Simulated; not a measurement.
# Zone-centre vibrations of SiC

Moissanite 3C (SiC), cubic, space group F4̄3m (No. 216), a = 4.326 Å. Zone-centre modes computed with LDA by linear response (a plane-wave cutoff of 1007 eV and 12 × 12 × 12 k-points). Each line is drawn with a width of 8 cm⁻¹, chosen for the plot; the lines are those of transverse modes, and the longitudinal ones of polar modes lie higher.

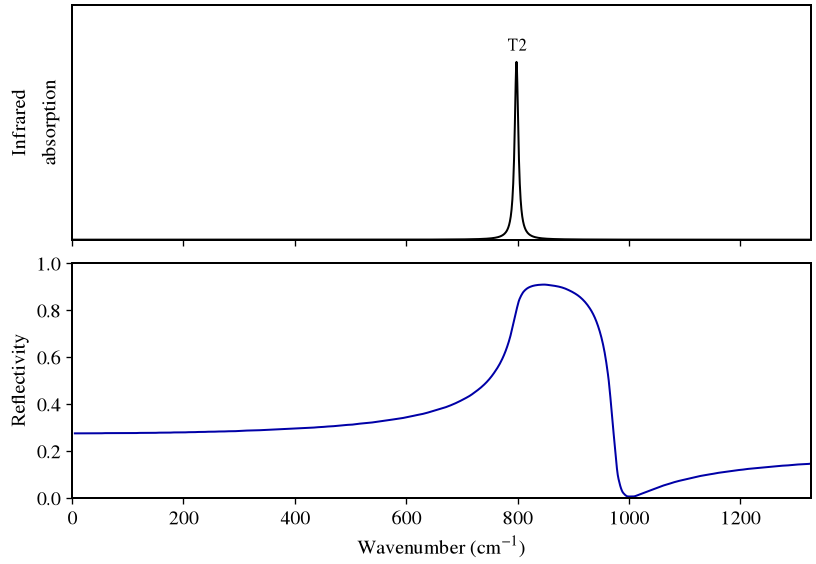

With two atoms in the primitive cell there are 3 optical modes. The two transverse ones lie at 798.0 cm⁻¹; the longitudinal one is lifted by its electric field. The vibrations raise the dielectric constant from 6.87 (electrons alone) to 10.23. By the Lyddane–Sachs–Teller relation the longitudinal partner of the single infrared mode then lies at 974 cm⁻¹. More than 80 % of the light is reflected from about 800 to 930 cm⁻¹: the reststrahlen band. The reflectivity treats each mode as an oscillator whose damping is assumed to be 2 % of its frequency.

Run time: 17 s on 4 threads of Arm Neoverse V2, shared host (DFPT phonons, LDA, SiC, 2 atoms, k-mesh 12×12×12, cutoff 1006.8 eV).
